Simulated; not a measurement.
# SiCl+ (triplet): the correlation ladder, cc-pVDZ, part 2 of 2

Gaussian basis; cc-pVDZ, core rule «outside noble gas», up to 10 orbitals frozen.

**9. CISDTQ**

in.yaml

```yaml
crystal:
  periodic: [false, false, false]
  atoms:
    - {symbol: Si, position_ang: [0.000000, 0.000000, 0.000000]}
    - {symbol: Cl, position_ang: [0.000000, 0.000000, 2.057900]}
basis:
  gaussian: {orbitals: cc-pVDZ}
total_charge: 1
magnetization: {spin_polarized: false, initial_magnetization: 2}
correlation: {active_space: {ras: {orbitals: [4, 2, 20], electrons: 10, max_holes: 4, max_particles: 4}, fixed_orbitals: true}}
```

Command:

```
> dft run in.yaml --threads 2 --pin off --events-out ev --progress --plain --max-ram 24576MiB --backend cuda --devices 0, --max-vram 18GiB
```

Log:

```text
Functional definition: HF
  name "HF"
  cite "Fock, Z. Phys. 61, 126 (1930) doi:10.1007/BF01340294"
  parent pbe
  exchange = exact_x
  correlation = 0
379 factors; integrals over basis functions are off by at most 1.0e-3 eV
mean field evaluation 1: about -20352.7107 eV, gradient 2.2e1 eV
mean field evaluation 2: about -20352.7146 eV, gradient 2.2e1 eV
mean field evaluation 4: about -20355.2858 eV, gradient 2.3e0 eV
mean field evaluation 8: about -20355.4281 eV, gradient 1.1e-1 eV
mean field evaluation 16: about -20354.2336 eV, gradient 6.2e-2 eV
mean field evaluation 32: about -20354.2336 eV, gradient 5.2e-5 eV
mean field evaluation 64: about -20354.0059 eV, gradient 1.2e1 eV
mean field evaluation 96: about -20354.2336 eV, gradient 6.5e-4 eV
mean field -20355.42821966 eV, -748.0481896676 hartree, gradient 1.9e-6 eV, S^2 2.000000; 10 other end points of the search recorded, 0 dependent functions left out
reference -20355.42821966 eV, -748.0481896676 hartree; 16, 14 occupied and 20, 22 virtual orbitals, 379 factors
state -20360.94151931 eV, -748.2507996926 hartree
Total energy: -20360.94151931 eV, -748.2507996926 hartree
```

Wall time 21 s (1 × H100 (card shared with other runs) with 2 threads of AMD EPYC 7R13, shared host); peak host memory 0.93 GiB.

From the report: 5,133,956 determinants.

**10. CCSDTQ on ROHF**

in.yaml, as its differences from that of step 9:

```diff
@@ -9,2 +9,2 @@
 magnetization: {spin_polarized: false, initial_magnetization: 2}
-correlation: {active_space: {ras: {orbitals: [4, 2, 20], electrons: 10, max_holes: 4, max_particles: 4}, fixed_orbitals: true}}
+correlation: {method: ccsdtq, electrons: outside_noble_gas}
```

The command is unchanged.

Log, shortened:

```text
Functional definition: HF
  name "HF"
  cite "Fock, Z. Phys. 61, 126 (1930) doi:10.1007/BF01340294"
  parent pbe
[...]
672 factors; integrals over basis functions are off by at most 1.2e-7 eV
[...]
mean field -20355.42830747 eV, -748.0481928948 hartree, gradient 2.1e-6 eV, S^2 2.000000; 10 other end points of the search recorded, 0 dependent functions left out
[...]
determinant -20355.42830747 eV, -748.0481928948 hartree, with singles and doubles -20360.73784378 eV, -748.2433147552 hartree
determinant -20354.23367267 eV, -748.0042908756 hartree, with singles and doubles -20359.68816472 eV, -748.2047397613 hartree
determinant -20353.99971579 eV, -747.9956931187 hartree, with singles and doubles -20359.46706857 eV, -748.1966146275 hartree
10 core orbitals not correlated: weight in the atoms' cores, before any rotation towards them, 1.000 or more for the frozen orbitals, at most 0.000 for the correlated occupied ones
reference -20355.42830747 eV, -748.0481928948 hartree; 6, 4 occupied and 20, 22 virtual orbitals, 672 factors
second order -4.66245574 eV of doubles, -0.04596438 eV of singles
cycle   1  -5.05291840 eV  change   -3.4e-1 eV  update   8.7e-2
[...]
cycle  21  -5.53518583 eV  change   -2.7e-7 eV  update   1.0e-6
Total energy: -20360.96349330 eV, -748.2516072221 hartree
```

Wall time 74 s (1 × H100 (card shared with other runs) with 2 threads of AMD EPYC 7R13, shared host); peak host memory 0.85 GiB.

From the report: correlation -5.5352 eV; T1 0.037; largest double amplitude 0.07.

**11. CCSDTQ on UHF**

in.yaml, as its differences from that of step 10:

```diff
@@ -8,3 +8,3 @@
 total_charge: 1
-magnetization: {spin_polarized: false, initial_magnetization: 2}
+magnetization: {spin_polarized: true, initial_magnetization: 2}
 correlation: {method: ccsdtq, electrons: outside_noble_gas}
```

Same command.

Log, shortened:

```text
Functional definition: HF
  name "HF"
  cite "Fock, Z. Phys. 61, 126 (1930) doi:10.1007/BF01340294"
  parent pbe
[...]
672 factors; integrals over basis functions are off by at most 1.2e-7 eV
[...]
mean field -20355.52036714 eV, -748.0515760250 hartree, gradient 1.6e-6 eV, S^2 2.014581; 8 other end points of the search recorded, 0 dependent functions left out
determinant -20355.52036714 eV, -748.0515760250 hartree, with singles and doubles -20360.74492004 eV, -748.2435748027 hartree
determinant -20354.49645355 eV, -748.0139478949 hartree, with singles and doubles -20359.69437303 eV, -748.2049679122 hartree
determinant -20354.24404252 eV, -748.0046719604 hartree, with singles and doubles -20359.47340910 eV, -748.1968476376 hartree
10 core orbitals not correlated: weight in the atoms' cores, before any rotation towards them, 1.000 or more for the frozen orbitals, at most 0.000 for the correlated occupied ones
reference -20355.52036714 eV, -748.0515760250 hartree; 6, 4 occupied and 20, 22 virtual orbitals, 672 factors
second order -4.62684258 eV of doubles, -0.00000000 eV of singles
cycle   1  -4.98874586 eV  change   -3.6e-1 eV  update   8.2e-2
[...]
cycle  21  -5.44367630 eV  change   -5.0e-7 eV  update   1.0e-6
Total energy: -20360.96404344 eV, -748.2516274393 hartree
```

Wall time 68 s (1 × H100 (card shared with other runs) with 2 threads of AMD EPYC 7R13, shared host); peak host memory 0.85 GiB.

From the report: ⟨S²⟩ of the determinant 2.015 (pure triplet: 2.00); correlation -5.4437 eV; T1 0.028; largest double amplitude 0.07.

**12. CASSCF and MRCISD+Q, 10 electrons in 8 orbitals**

in.yaml

```yaml
crystal:
  periodic: [false, false, false]
  atoms:
    - {symbol: Si, position_ang: [0.000000, 0.000000, 0.000000]}
    - {symbol: Cl, position_ang: [0.000000, 0.000000, 2.057900]}
basis:
  gaussian: {orbitals: cc-pVDZ}
total_charge: 1
magnetization: {spin_polarized: false, initial_magnetization: 2}
correlation: {method: fic_mrcisd_q, electrons: outside_noble_gas, active_space: {window: {electrons: 10, orbitals: 8}, shells: [{species: Cl, l: s, shell: 3}, {species: Cl, l: p, shell: 3}, {species: Si, l: s, shell: 3}, {species: Si, l: p, shell: 3}]}}
```

Command:

```
> dft run in.yaml --threads 1 --pin off --events-out ev --progress --plain --max-ram 4096MiB --backend cpu
```

Log, shortened:

```text
Functional definition: HF
  name "HF"
  cite "Fock, Z. Phys. 61, 126 (1930) doi:10.1007/BF01340294"
  parent pbe
[...]
672 factors; integrals over basis functions are off by at most 1.2e-7 eV
[...]
mean field -20355.42830747 eV, -748.0481928948 hartree, gradient 2.1e-6 eV, S^2 2.000000; 10 other end points of the search recorded, 0 dependent functions left out
reference -20355.42830747 eV, -748.0481928948 hartree; 16, 14 occupied and 20, 22 virtual orbitals, 672 factors
state -20356.55562808 eV, -748.0896211631 hartree
contracted CI cycle   1: correlation 0.00000000 eV, 0.0000000000 hartree, residual 1.64e1 eV
contracted CI cycle   2: correlation -3.90533269 eV, -0.1435183293 hartree, residual 3.12e0 eV
contracted CI cycle   3: correlation -4.05912327 eV, -0.1491700287 hartree, residual 6.89e-1 eV
contracted CI cycle   4: correlation -4.06757910 eV, -0.1494807748 hartree, residual 1.78e-1 eV
contracted CI cycle   5: correlation -4.06811581 eV, -0.1495004985 hartree, residual 4.66e-2 eV
contracted CI cycle   6: correlation -4.06815241 eV, -0.1495018437 hartree, residual 1.31e-2 eV
contracted CI cycle   7: correlation -4.06815529 eV, -0.1495019495 hartree, residual 3.68e-3 eV
contracted CI cycle   8: correlation -4.06815552 eV, -0.1495019578 hartree, residual 9.33e-4 eV
state -20356.55562808 eV, -748.0896211631 hartree; corrected -20360.90898823 eV, -748.2496041975 hartree
Total energy: -20360.90898823 eV, -748.2496041975 hartree
Checks for a lower state left out: starts, orbital_swaps
```

Run time: 3.6 s. Hardware: 1 thread of AMD EPYC 7R13, shared host.

From the report: 784 determinants; active occupations 2.00, 2.00, 1.98, 1.97, 1.00, 1.00, 0.03, 0.03.

**13. CASSCF and NEVPT2, 10 electrons in 8 orbitals**

in.yaml

```yaml
crystal:
  periodic: [false, false, false]
  atoms:
    - {symbol: Si, position_ang: [0.000000, 0.000000, 0.000000]}
    - {symbol: Cl, position_ang: [0.000000, 0.000000, 2.057900]}
basis:
  gaussian: {orbitals: cc-pVDZ}
total_charge: 1
magnetization: {spin_polarized: false, initial_magnetization: 2}
correlation: {method: sc_nevpt2, electrons: outside_noble_gas, active_space: {window: {electrons: 10, orbitals: 8}, shells: [{species: Cl, l: s, shell: 3}, {species: Cl, l: p, shell: 3}, {species: Si, l: s, shell: 3}, {species: Si, l: p, shell: 3}]}}
```

Launched as before.

Log, shortened:

```text
Functional definition: HF
  name "HF"
  cite "Fock, Z. Phys. 61, 126 (1930) doi:10.1007/BF01340294"
  parent pbe
[...]
672 factors; integrals over basis functions are off by at most 1.2e-7 eV
[...]
mean field -20355.42830747 eV, -748.0481928948 hartree, gradient 2.1e-6 eV, S^2 2.000000; 10 other end points of the search recorded, 0 dependent functions left out
reference -20355.42830747 eV, -748.0481928948 hartree; 16, 14 occupied and 20, 22 virtual orbitals, 672 factors
state -20356.55562808 eV, -748.0896211631 hartree
state -20356.55562808 eV, -748.0896211631 hartree; corrected -20359.95668441 eV, -748.2146076779 hartree
Total energy: -20359.95668441 eV, -748.2146076779 hartree
Checks for a lower state left out: starts, orbital_swaps
```

Run time: 2.7 s. Hardware: 1 thread of AMD EPYC 7R13, shared host.

From the report: 784 determinants; active occupations 2.00, 2.00, 1.98, 1.97, 1.00, 1.00, 0.03, 0.03.

**14. How many determinants matter**

Natural occupations of the CASSCF valence state about the gap (report; correlated orbitals 2 to 8): 1.996, 1.977, 1.966, 1.005, 1.003, 0.028, 0.027. The count of effectively unpaired electrons, Σ n²(2 − n)², is 2.01; a single determinant of this spin has 2.

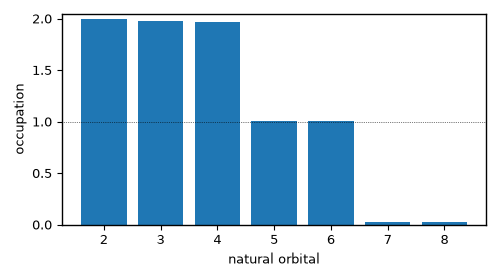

Natural occupations of the CASSCF valence state.

**15. All levels against the top one**

The yardstick is UCCSDTQ, where the cluster series has nearly closed. Rows without a time come out of other runs: HF, MP2 and CCSD of CCSD(T), CCSDT of CCSDT(Q), CASSCF and MRCISD of the multireference runs. The times of RCCSD(T), UCCSD(T) include forces.

Differences are taken before rounding.

```csv
method,energy from the lowest RHF (meV),from UCCSDTQ (meV),time
RHF,0.0,+5535.8,
UHF,-92.1,+5443.8,
RMP2,-4708.4,+827.4,
UMP2,-4718.9,+816.9,
CISD,-5000.8,+535.0,1.4 s
RCCSD,-5311.6,+224.2,
UCCSD,-5318.0,+217.8,
RCCSD(T),-5493.8,+42.0,2.5 s
UCCSD(T),-5493.2,+42.7,2.4 s
BCCD(T),-5489.9,+46.0,2.3 s
RCCSDT,-5521.3,+14.6,
UCCSDT,-5522.0,+13.8,
CISDTQ,-5513.3,+22.5,21 s (GPU)
RCCSDT(Q),-5534.3,+1.5,8 s
UCCSDT(Q),-5538.8,-2.9,7 s
RCCSDTQ,-5535.3,+0.6,74 s (GPU)
UCCSDTQ,-5535.8,0,68 s (GPU)
CASSCF valence,-1127.4,+4408.4,
NEVPT2 valence,-4528.5,+1007.4,2.7 s
MRCISD valence,-5195.6,+340.3,
MRCISD+Q valence,-5480.8,+55.1,3.6 s
```

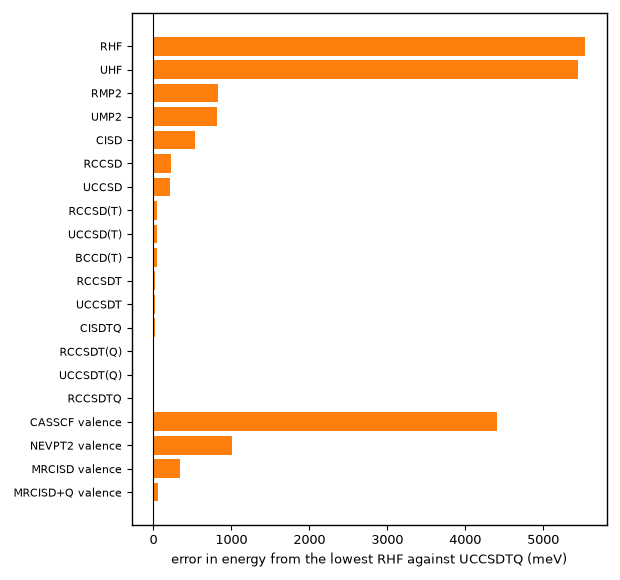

Deviations from UCCSDTQ, method by method.

Some runs used a GPU and others CPU threads alone; cost is compared among the CPU runs only.

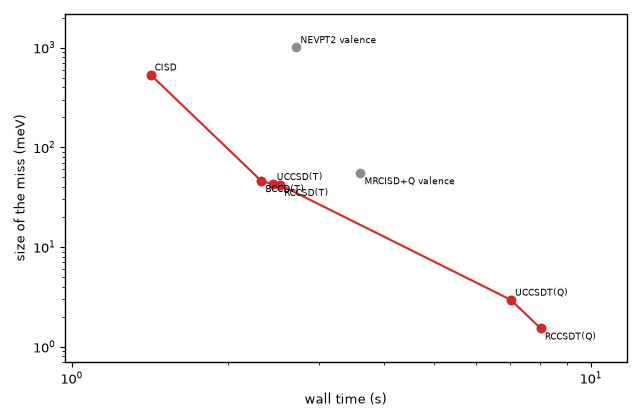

Accuracy for the time spent; red marks the levels that beat every quicker one drawn. Times are from a shared host.

**16. Summary of results**

This closing draws on all 2 parts.

```
                         quantity                                                                      value
     UCCSDTQ below the RHF energy                                                                 -5.5358 eV
                RMP2 from UCCSDTQ                                                                 +827.4 meV
                UMP2 from UCCSDTQ                                                                 +816.9 meV
               RCCSD from UCCSDTQ                                                                 +224.2 meV
            RCCSD(T) from UCCSDTQ                                                                  +42.0 meV
            UCCSD(T) from UCCSDTQ                                                                  +42.7 meV
           RCCSDT(Q) from UCCSDTQ                                                                   +1.5 meV
           UCCSDT(Q) from UCCSDTQ                                                                   -2.9 meV
      NEVPT2 valence from UCCSDTQ                                                                +1007.4 meV
    MRCISD+Q valence from UCCSDTQ                                                                  +55.1 meV
levels within 1 kcal/mol (43 meV)  RCCSD(T), UCCSD(T), RCCSDT, UCCSDT, CISDTQ, RCCSDT(Q), UCCSDT(Q), RCCSDTQ
                    T1 diagnostic                                                                      0.035
   effectively unpaired electrons                                                                       2.01
```

In words: RCCSD(T) misses by +42.0 meV, 0.8 % of the correlation energy. One determinant dominates. Of the multireference levels listed MRCISD+Q valence comes nearest in total energy (+55.1 meV), which doesn't show that its space is the better one. These misses are within one basis, not against nature; the frozen cores of restricted and unrestricted runs differ, which can shift their rows.

For cost: RCCSDT(Q) gets within 1.5 meV in 8 s; the quickest level in the cost chart, CISD, takes 1.4 s and misses by 535.0 meV.
